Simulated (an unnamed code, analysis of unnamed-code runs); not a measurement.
# monolayer PdS2 with Pd_S, part 2 of 2

We look for the structure, spin, formation energy and gap states of neutral Pd_S in monolayer PdS2. Model: a cell of 54 host atoms with 1 S taken out and 1 Pd put in.

unnamed code; plane-wave PAW DFT, PBEsol; supercells relaxed in a periodic cell with vacuum, the primitive cell and the final single points with the Coulomb interaction cut along the normal.

So far. Step 4 (Band edges against the vacuum level): The band edges were searched for over the zone, on the density of this mesh. The valence top lies 5.57 eV and the conduction bottom 4.28 eV below the vacuum level: a gap of 1.29 eV.

## Step 5: Relaxing the neutral defect

Level of this step: plane-wave PAW DFT, PBEsol, fully periodic cell with vacuum; relaxation of a defect in a monolayer at fixed charge, a uniform background where charged (unnamed code).

Atoms start from random displacements, so no symmetry is imposed. The relaxation runs in a plain periodic cell, 15 Å high against 29 Å with the cut-off, with 14 Å between the perfect sheet and its image; that is cheaper, but a defect with a dipole feels the field of its images there.

Contents of q0.relax/input.yaml:

```yaml
crystal:
  lattice:
    - [16.50988387, 0.0, 0.0]
    - [0.0, 16.20668522, 0.0]
    - [0.0, 0.0, 15.0]
  atoms:
    - { symbol: Pd, position: [0.296, 0.131, 0.5] }
    - { symbol: Pd, position: [0.12933333, 0.29766667, 0.5] }
    - { symbol: S, position: [0.0001557, 0.33286045, 0.54212229] }
    - { symbol: S, position: [0.16682236, 0.09580621, 0.54212229] }
    - { symbol: S, position: [0.0918443, 0.16619379, 0.45787771] }
    - { symbol: S, position: [0.25851097, 0.26247288, 0.45787771] }
    - { symbol: Pd, position: [0.296, 0.46433333, 0.5] }
    - { symbol: Pd, position: [0.12933333, 0.631, 0.5] }
    - { symbol: S, position: [0.0001557, 0.66619379, 0.54212229] }
    - { symbol: S, position: [0.16682236, 0.42913955, 0.54212229] }
    - { symbol: S, position: [0.0918443, 0.49952712, 0.45787771] }
    - { symbol: S, position: [0.25851097, 0.59580621, 0.45787771] }
    - { symbol: Pd, position: [0.296, 0.79766667, 0.5] }
    - { symbol: Pd, position: [0.12933333, 0.96433333, 0.5] }
    - { symbol: S, position: [0.0001557, 0.99952712, 0.54212229] }
    - { symbol: S, position: [0.16682236, 0.76247288, 0.54212229] }
    - { symbol: S, position: [0.0918443, 0.83286045, 0.45787771] }
    - { symbol: S, position: [0.25851097, 0.92913955, 0.45787771] }
    - { symbol: Pd, position: [0.62933333, 0.131, 0.5] }
    - { symbol: Pd, position: [0.46266667, 0.29766667, 0.5] }
    - { symbol: S, position: [0.33348903, 0.33286045, 0.54212229] }
    - { symbol: S, position: [0.5001557, 0.09580621, 0.54212229] }
    - { symbol: S, position: [0.42517764, 0.16619379, 0.45787771] }
    - { symbol: S, position: [0.5918443, 0.26247288, 0.45787771] }
    - { symbol: Pd, position: [0.62933333, 0.46433333, 0.5] }
    - { symbol: Pd, position: [0.46266667, 0.631, 0.5] }
    - { symbol: S, position: [0.33348903, 0.66619379, 0.54212229] }
    - { symbol: Pd, position: [0.5001557, 0.42913955, 0.54212229] }
    - { symbol: S, position: [0.42517764, 0.49952712, 0.45787771] }
    - { symbol: S, position: [0.5918443, 0.59580621, 0.45787771] }
    - { symbol: Pd, position: [0.62933333, 0.79766667, 0.5] }
    - { symbol: Pd, position: [0.46266667, 0.96433333, 0.5] }
    - { symbol: S, position: [0.33348903, 0.99952712, 0.54212229] }
    - { symbol: S, position: [0.5001557, 0.76247288, 0.54212229] }
    - { symbol: S, position: [0.42517764, 0.83286045, 0.45787771] }
    - { symbol: S, position: [0.5918443, 0.92913955, 0.45787771] }
    - { symbol: Pd, position: [0.96266667, 0.131, 0.5] }
    - { symbol: Pd, position: [0.796, 0.29766667, 0.5] }
    - { symbol: S, position: [0.66682236, 0.33286045, 0.54212229] }
    - { symbol: S, position: [0.83348903, 0.09580621, 0.54212229] }
    - { symbol: S, position: [0.75851097, 0.16619379, 0.45787771] }
    - { symbol: S, position: [0.92517764, 0.26247288, 0.45787771] }
    - { symbol: Pd, position: [0.96266667, 0.46433333, 0.5] }
    - { symbol: Pd, position: [0.796, 0.631, 0.5] }
    - { symbol: S, position: [0.66682236, 0.66619379, 0.54212229] }
    - { symbol: S, position: [0.83348903, 0.42913955, 0.54212229] }
    - { symbol: S, position: [0.75851097, 0.49952712, 0.45787771] }
    - { symbol: S, position: [0.92517764, 0.59580621, 0.45787771] }
    - { symbol: Pd, position: [0.96266667, 0.79766667, 0.5] }
    - { symbol: Pd, position: [0.796, 0.96433333, 0.5] }
    - { symbol: S, position: [0.66682236, 0.99952712, 0.54212229] }
    - { symbol: S, position: [0.83348903, 0.76247288, 0.54212229] }
    - { symbol: S, position: [0.75851097, 0.83286045, 0.45787771] }
    - { symbol: S, position: [0.92517764, 0.92913955, 0.45787771] }
basis:
  ecutwfc: 420
  xc_grid: 2
hamiltonian:
  xc: pbesol
kpoints:
  mp_grid: { grid: [1, 1, 1] }
scf:
  occupations: { method: fixed }
  max_iter: 100
output:
  forces: true
relax:
  f_tol: 0.02
  max_steps: 80
  random_displacement: { amplitude: 0.05, seed: 8288 }
```

The run is started by

```console
$ dft run input.yaml --threads 4 --pin off --max-ram 10362MiB --backend cpu --events-out ev --progress --plain --runs-dir out
```

Numbers of over 12 decimals in the logs are rounded to 6 here.

The log of the run:

```text
[...]
Crystal: 54 atoms, lattice volume = 4013.557 Å³
Basis set: ecut = 420 eV, 78435 PW (Γ), exchange–correlation on 240×240×216 points (8 copies of the dense FFT grid, shifted against one another)
Bands: 332, of which v1, the nominal top of the filled ones, is band 276 counted from 1 (275 counted from 0)
Symmetry: 1 space group operations
k-points: 1
[...]
SCF iter   1: F=—  HF=-162209.500303 eV  |F-HF|=—  |Δ(HF+E_count)|=         —  Δρ=3.62e-3  dr2=4.27e-1  ethr=1.77e-3  ⟨swp⟩=5.0  Hψ=1270  notcnv=0  defer=54
[...]
SCF iter   8: F=-162209.418140 eV  HF=-162209.418133 eV  |F-HF|=7.41e-6  |Δ(HF+E_count)|=   1.65e-5  Δρ=1.35e-5  dr2=9.75e-6  ethr=1.81e-9  ⟨swp⟩=3.0  Hψ=1252  notcnv=0
SCF 1 converged in 8 iterations: F = -162209.418140 eV  dr2 = 9.75e-6
[...]
relax step   1: F+E_penalty+E_count = -162209.41813999 eV  Δ(F+E_penalty+E_count) = +0.000e0 eV  max|allowed force component| = 2.899e0 eV/Å  Δτ_max = 0.0000 Å  (8 SCF iters, dr2 threshold 1.00e-5 eV, accepted)
[...]
relax step   2: F+E_penalty+E_count = -162210.80550369 eV  Δ(F+E_penalty+E_count) = -1.387e0 eV  max|allowed force component| = 5.563e-1 eV/Å  Δτ_max = 0.1989 Å  (7 SCF iters, dr2 threshold 1.00e-4 eV, accepted)
relax step   3: F+E_penalty+E_count = -162211.04714928 eV  Δ(F+E_penalty+E_count) = -2.416e-1 eV  max|allowed force component| = 3.083e-1 eV/Å  Δτ_max = 0.2000 Å  (8 SCF iters, dr2 threshold 1.93e-5 eV, accepted)
relax step   4: F+E_penalty+E_count = -162211.03579438 eV  Δ(F+E_penalty+E_count) = +1.135e-2 eV  max|allowed force component| = 3.491e-1 eV/Å  Δτ_max = 0.2000 Å  (9 SCF iters, dr2 threshold 5.94e-6 eV, rejected (line search))
relax step   5: F+E_penalty+E_count = -162211.07784253 eV  Δ(F+E_penalty+E_count) = -3.069e-2 eV  max|allowed force component| = 6.001e-2 eV/Å  Δτ_max = 0.0629 Å  (11 SCF iters, accepted)
relax step   6: F+E_penalty+E_count = -162211.08045943 eV  Δ(F+E_penalty+E_count) = -2.617e-3 eV  max|allowed force component| = 2.026e-2 eV/Å  Δτ_max = 0.0279 Å  (10 SCF iters, accepted)
relax step   7: F+E_penalty+E_count = -162211.08082457 eV  Δ(F+E_penalty+E_count) = -3.651e-4 eV  max|allowed force component| = 2.653e-2 eV/Å  Δτ_max = 0.0194 Å  (9 SCF iters, accepted)
[...]
relax step   8: F+E_penalty+E_count = -162211.08115585 eV  Δ(F+E_penalty+E_count) = -3.313e-4 eV  max|allowed force component| = 6.669e-3 eV/Å  Δτ_max = 0.0099 Å  (8 SCF iters, accepted)
SCF converged after 8 iterations
Free energy (F): -162211.081156 eV
[...]
Internal energy: -162211.081156 eV  (E = F + TS)
E sigma→0 (E₀):  -162211.081156 eV
Fermi energy:    -1.778767 eV
[...]
--- Forces (eV/Å), atoms counted from 1 ---
  atom   1  Pd    -0.00037976     0.00050281     0.00001642
  atom   2  Pd     0.00020612     0.00116765     0.00087715
  [... 4 atoms left out ...]
  atom   7  Pd    -0.00308333     0.00255473    -0.00095804
  [... 12 atoms left out ...]
  atom  20  Pd     0.00286176     0.00141186    -0.00049900
  atom  21  S      0.00087618     0.00007543     0.00089442
  [... 2 atoms left out ...]
  atom  24  S     -0.00220742    -0.00084987     0.00085005
  atom  25  Pd     0.00338292     0.00529664    -0.00464847
  atom  26  Pd     0.00159851    -0.00174896    -0.00354613
  [... 1 atom left out ...]
  atom  28  Pd    -0.00421618    -0.00088563    -0.00566248
  atom  29  S      0.00569278    -0.00557720     0.00533295
  atom  30  S     -0.00666901    -0.00432303     0.00337920
  [... 8 atoms left out ...]
  atom  39  S     -0.00115419    -0.00202238     0.00025973
  [... 15 atoms left out ...]
  max |Σ_I F_I| component: 1.48e-5 eV/Å
--- Relaxed structure (8 steps of the walk, 7 accepted, 0 SCFs on fresh bases) ---
  F+E_penalty+E_count = -162211.08115585 eV   max|allowed force component| = 6.669e-3 eV/Å
  atoms:
    - { symbol: Pd, position: [0.295073, 0.129772, 0.499276] }
    - { symbol: Pd, position: [0.128326, 0.297165, 0.504432] }
    [... 4 atoms left out ...]
    - { symbol: Pd, position: [0.296837, 0.462700, 0.501309] }
    [... 12 atoms left out ...]
    - { symbol: Pd, position: [0.460763, 0.294930, 0.491450] }
    - { symbol: S, position: [0.335841, 0.331166, 0.540977] }
    [... 2 atoms left out ...]
    - { symbol: S, position: [0.590856, 0.262255, 0.453482] }
    - { symbol: Pd, position: [0.631532, 0.466895, 0.486125] }
    - { symbol: Pd, position: [0.464017, 0.627804, 0.500893] }
    [... 1 atom left out ...]
    - { symbol: Pd, position: [0.497338, 0.434440, 0.561122] }
    - { symbol: S, position: [0.427789, 0.495204, 0.456665] }
    - { symbol: S, position: [0.590894, 0.596952, 0.448504] }
    [... 8 atoms left out ...]
    - { symbol: S, position: [0.660121, 0.337772, 0.537617] }
    [... 15 atoms left out ...]
```

It took 3.9 min on 4 threads of Arm Neoverse V1, shared host; peak memory 3.8 GiB.

In the next tables energies count from the displaced start, and moves from the positions in the input.

The steps of the relaxation:

| step | energy less that of the first step (eV) | largest force component (eV/Å) |
| --- | --- | --- |
| 1 | 0.0000 | 2.8995 |
| 2 | -1.3874 | 0.5563 |
| 3 | -1.6290 | 0.3083 |
| 4 | -1.6177 | 0.3491 |
| 5 | -1.6597 | 0.0600 |
| 6 | -1.6623 | 0.0203 |
| 7 | -1.6627 | 0.0265 |
| 8 | -1.6630 | 0.0067 |

Relaxation step 4 was tried and not accepted.

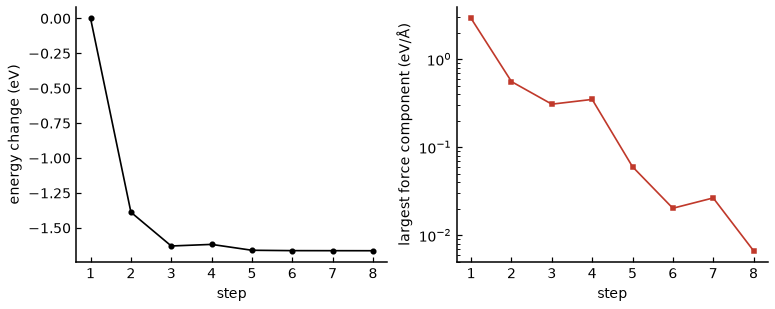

Energy and largest force along the relaxation.

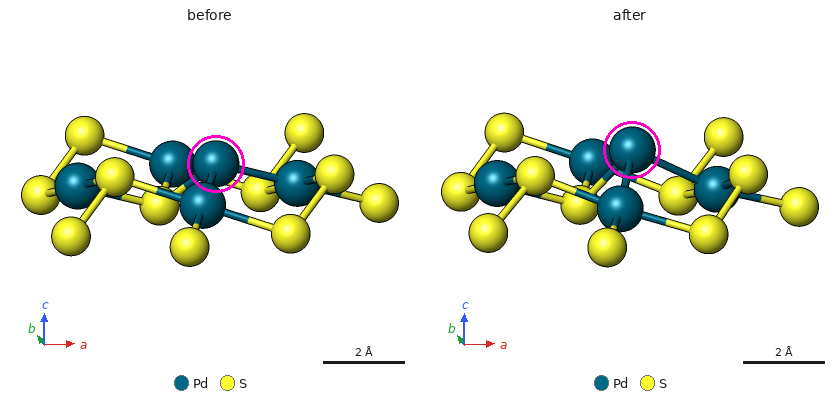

Before and after: the atoms that start within 5 Å of the centre. Pd28, which moves most, is ringed if it is among them.

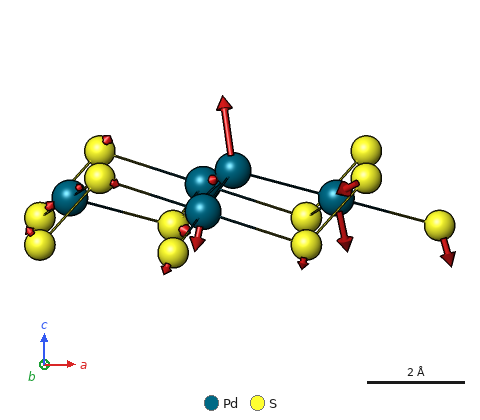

Displacements in the relaxation from the typed sites near the centre, exaggerated, the mean shift taken out; the longest in the cell stands for 0.31 Å.

The atoms that moved most (Å, from the sites as typed, ahead of the random displacement, the mean shift of all atoms taken out):

| atom | dx | dy | dz | length |
| --- | --- | --- | --- | --- |
| Pd28 | -0.042 | 0.094 | 0.288 | 0.306 |
| Pd25 | 0.041 | 0.050 | -0.205 | 0.215 |
| S39 | -0.106 | 0.088 | -0.064 | 0.152 |
| S47 | 0.042 | -0.004 | -0.145 | 0.151 |
| S45 | 0.022 | -0.013 | -0.145 | 0.147 |
| S30 | -0.011 | 0.027 | -0.137 | 0.141 |
| S42 | -0.033 | 0.014 | 0.133 | 0.138 |
| Pd44 | 0.020 | 0.002 | -0.136 | 0.137 |

Neighbours of the ideal centre at the end:

| atom | distance (Å) |
| --- | --- |
| Pd28 | 0.301 |
| S29 | 2.054 |
| Pd20 | 2.394 |
| Pd25 | 2.405 |
| S39 | 3.029 |
| S21 | 3.143 |
| Pd26 | 3.332 |
| S24 | 3.365 |
| S30 | 3.408 |

With the common shift of the atoms taken out, the largest displacement is 0.31 Å, and the sheet with its defect is 0.43 Å thicker than the perfect one.

## Step 6: Energies and states on the vacuum scale

Single points with the cut-off give energies without the images along the normal, and levels against the vacuum; the images in the plane remain.

The cell differs from the one that the last finished run ended in (c 15.000 → 29.000 Å).

Contents of q0.point.pbesol/input.yaml:

```yaml
crystal:
  lattice:
    - [16.50988387, 0.0, 0.0]
    - [0.0, 16.20668522, 0.0]
    - [0.0, 0.0, 29.0]
  atoms:
    - { symbol: Pd, position: [0.29507252, 0.12977156, 0.49962532] }
    - { symbol: Pd, position: [0.12832621, 0.29716494, 0.50229238] }
[... 17 atom lines left out ...]
    - { symbol: Pd, position: [0.46076276, 0.2949304, 0.49557769] }
    - { symbol: S, position: [0.33584092, 0.33116553, 0.52119505] }
[... 3 atom lines left out ...]
    - { symbol: Pd, position: [0.63153238, 0.46689534, 0.49282347] }
[... 2 atom lines left out ...]
    - { symbol: Pd, position: [0.49733829, 0.4344398, 0.53161459] }
    - { symbol: S, position: [0.42778935, 0.49520404, 0.47758525] }
[... 9 atom lines left out ...]
    - { symbol: S, position: [0.6601206, 0.3377721, 0.51945707] }
[... 14 atom lines left out ...]
    - { symbol: S, position: [0.92481914, 0.92950124, 0.47893317] }
  periodic: [true, true, false]
basis:
  ecutwfc: 420
  xc_grid: 2
hamiltonian:
  xc: pbesol
kpoints:
  mp_grid: { grid: [1, 1, 1] }
scf:
  occupations: { method: fixed }
  max_iter: 100
output:
  forces: true
  eigenvalues: true
  eigenstates: { localisation: true }
  populations: true
checkpoint:
  write: "../q0.point.pbesol.run"
  compress: false
  write_wavefunctions: false
  write_every: 100000
```

The log of the run:

```text
[...]
Crystal: 54 atoms, lattice volume = 7759.544 Å³
Basis set: ecut = 420 eV, 151717 PW (Γ), exchange–correlation on 240×240×400 points (8 copies of the dense FFT grid, shifted against one another)
Bands: 332, of which v1, the nominal top of the filled ones, is band 276 counted from 1 (275 counted from 0)
Symmetry: 1 space group operations
[...]
k-points: 1
[...]
SCF iter   1: F=—  HF=-162211.125807 eV  |F-HF|=—  |Δ(HF+E_count)|=         —  Δρ=2.57e-3  dr2=4.39e-1  ethr=1.77e-3  ⟨swp⟩=8.0  Hψ=1733  notcnv=0  defer=54
[...]
SCF iter  12: F=-162211.080466 eV  HF=-162211.080466 eV  |F-HF|=7.97e-8  |Δ(HF+E_count)|=   3.22e-7  Δρ=8.31e-7  dr2=5.33e-8  ethr=1.81e-11  ⟨swp⟩=39.0  Hψ=2998  notcnv=0
SCF 1 converged in 12 iterations: F = -162211.080466 eV  dr2 = 5.33e-8
[...]
SCF converged after 12 iterations
Free energy (F): -162211.080466 eV
[...]
Internal energy: -162211.080466 eV  (E = F + TS)
E sigma→0 (E₀):  -162211.080466 eV
Fermi energy:    -5.525995 eV
[...]
--- Forces (eV/Å), atoms counted from 1 ---
  atom   1  Pd    -0.00025630     0.00071052     0.00017293
  atom   2  Pd     0.00029407     0.00091388     0.00104629
  [... 4 atoms left out ...]
  atom   7  Pd    -0.00281439     0.00295032    -0.00078291
  [... 12 atoms left out ...]
  atom  20  Pd     0.00304080     0.00114347    -0.00027673
  atom  21  S      0.00090869     0.00006441     0.00104282
  [... 2 atoms left out ...]
  atom  24  S     -0.00220783    -0.00083437     0.00074162
  atom  25  Pd     0.00347788     0.00557318    -0.00444915
  atom  26  Pd     0.00172886    -0.00238221    -0.00318660
  [... 1 atom left out ...]
  atom  28  Pd    -0.00413783    -0.00082644    -0.00691580
  atom  29  S      0.00550873    -0.00548424     0.00574547
  atom  30  S     -0.00655129    -0.00433756     0.00317008
  [... 8 atoms left out ...]
  atom  39  S     -0.00143068    -0.00221588     0.00028331
  [... 15 atoms left out ...]
  max |Σ_I F_I| component: 3.78e-5 eV/Å
--- Band table (eV) ---
[...]
° read free of the cell's end (the report's vacuum.weakly_bound_levels)
--- Löwdin populations: 54 sites ---
  site symbol       q [e]
     0     Pd     17.1208
     1     Pd     17.1218
  [... 4 atoms left out ...]
     6     Pd     17.1172
  [... 12 atoms left out ...]
    19     Pd     17.1730
    20      S      6.3138
  [... 2 atoms left out ...]
    23      S      6.2858
    24     Pd     17.1812
    25     Pd     17.1189
  [... 1 atom left out ...]
    27     Pd     17.2826
    28      S      6.6463
    29      S      6.2673
  [... 8 atoms left out ...]
    38      S      6.3225
  [... 15 atoms left out ...]
  spilling = 0.012065 (of n_electrons = 552.000000)
```

Run time: 2.2 min. Hardware: 4 threads; peak memory 7.3 GiB; 8.5 min of CPU time.

With the cut-off the largest force on the relaxed structure is 0.010 eV/Å, so the structure stays at rest.

From eigenstates.tsv, first k-point; energies on the run's zero. The participation number counts the atoms that a state is spread over, of 54; bands count from 0.

| spin | band | energy (eV) | occupation | participation | largest share on | share |
| --- | --- | --- | --- | --- | --- | --- |
| both | 270 | -5.955 | 2.00 | 35.5 | Pd28 | 0.06 |
| both | 271 | -5.737 | 2.00 | 35.3 | S15 | 0.06 |
| both | 272 | -5.657 | 2.00 | 33.5 | S46 | 0.06 |
| both | 273 | -5.589 | 2.00 | 25.2 | S10 | 0.09 |
| both | 274 | -5.537 | 2.00 | 30.1 | Pd37 | 0.06 |
| both | 275 | -5.526 | 2.00 | 27.9 | Pd13 | 0.06 |
| both | 276 | -4.494 | 0.00 | 12.8 | Pd28 | 0.21 |
| both | 277 | -4.470 | 0.00 | 13.8 | Pd25 | 0.14 |
| both | 278 | -4.032 | 0.00 | 36.8 | Pd32 | 0.07 |
| both | 279 | -4.002 | 0.00 | 36.3 | Pd31 | 0.06 |
| both | 280 | -3.983 | 0.00 | 22.3 | Pd49 | 0.12 |

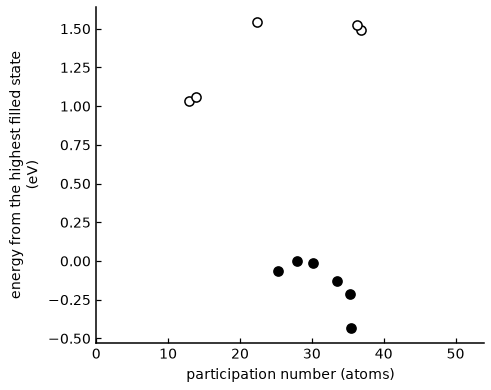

States next to the filling edge at the first k-point: energy against spread. Filled marks are occupied, open marks empty.

Under PBEsol at the zone centre alone, the highest filled state is spread over 28 of 54 atoms, and the lowest empty one, 1.03 eV above it, is spread over 13 of 54 atoms.

Löwdin populations of the atoms near the centre, and their excess over far atoms of the same element, which can also hold differences between inequivalent host sites (the log counts sites from 0):

| atom | distance from the centre (Å) | electrons | excess |
| --- | --- | --- | --- |
| Pd28 | 0.30 | 17.283 | 0.160 |
| S29 | 2.05 | 6.646 | 0.382 |
| Pd20 | 2.39 | 17.173 | 0.050 |
| Pd25 | 2.41 | 17.181 | 0.058 |
| S39 | 3.03 | 6.323 | 0.058 |
| S21 | 3.14 | 6.314 | 0.049 |
| Pd26 | 3.33 | 17.119 | -0.004 |
| S24 | 3.37 | 6.286 | 0.022 |

Formation energy from total energies, with S (S12 rings, Pnnm; not the stable S8 form) and Pd (fcc) as references:

| total moment (μB) | formation energy (eV) |
| --- | --- |
| 0 | 2.25 |

At the limits that the elements set: 1.79 eV (Pd-rich) and 3.16 eV (S-rich); other compounds of these elements are not counted.

Levels in the gap that spread over about a quarter of the atoms at most (wider ones, and those within about 0.1 eV of an edge, are left out):

| spin | occupation | above the perfect sheet's valence top (eV) | atoms it spreads over |
| --- | --- | --- | --- |
| both | 0.00 | 1.08 | 12.8 |
| both | 0.00 | 1.10 | 13.8 |

## Step 7: What came out

| Item | Value |
| --- | --- |
| valence top of the perfect sheet below vacuum | 5.57 eV |
| gap of the perfect sheet (PBEsol) | 1.29 eV |
| largest displacement, common shift taken out | 0.31 Å |
| atoms nearest to the centre | Pd 0.30, S 2.05, Pd 2.39, Pd 2.41, S 3.03, S 3.14 Å |
| formation energy, elements as references (PBEsol) | 2.25 eV |
| moment of the lowest state among those obtained | 0 μB |
| levels over 0.1 eV inside the gap, on about a quarter of the atoms or fewer | 2 |

What this shows: Under PBEsol the neutral defect costs 2.25 eV against the perfect sheet and the elements' reference phases, without spin polarisation, the only state obtained. 2 localised Kohn–Sham levels lie inside the gap, counting those on about a quarter of the atoms or fewer and clear of the band edges; the lowest empty one is 0.21 eV below the conduction bottom. What this leaves open: the images lie 16.2 Å apart in the plane; semilocal functionals make the gap too small and spread bound carriers; Kohn–Sham levels are not transition levels, and excitons, strong in sheets, are left out; a free-standing sheet, no substrate.

[Logs are printed without paths, hosts, clocks, repeated set-up lines and the standing remarks that a program may print on its own settings, such as how far it seeks lower states.]

[Hosts, paths, dates, database ids (printed as entryN), source tags and the programs' standing remarks are cut or masked in the printed files.]

[Maps of the electrostatic potential energy from the unnamed code leave out the sawtooth potential of an applied field or a dipole correction, so their vacuum need not be flat.]
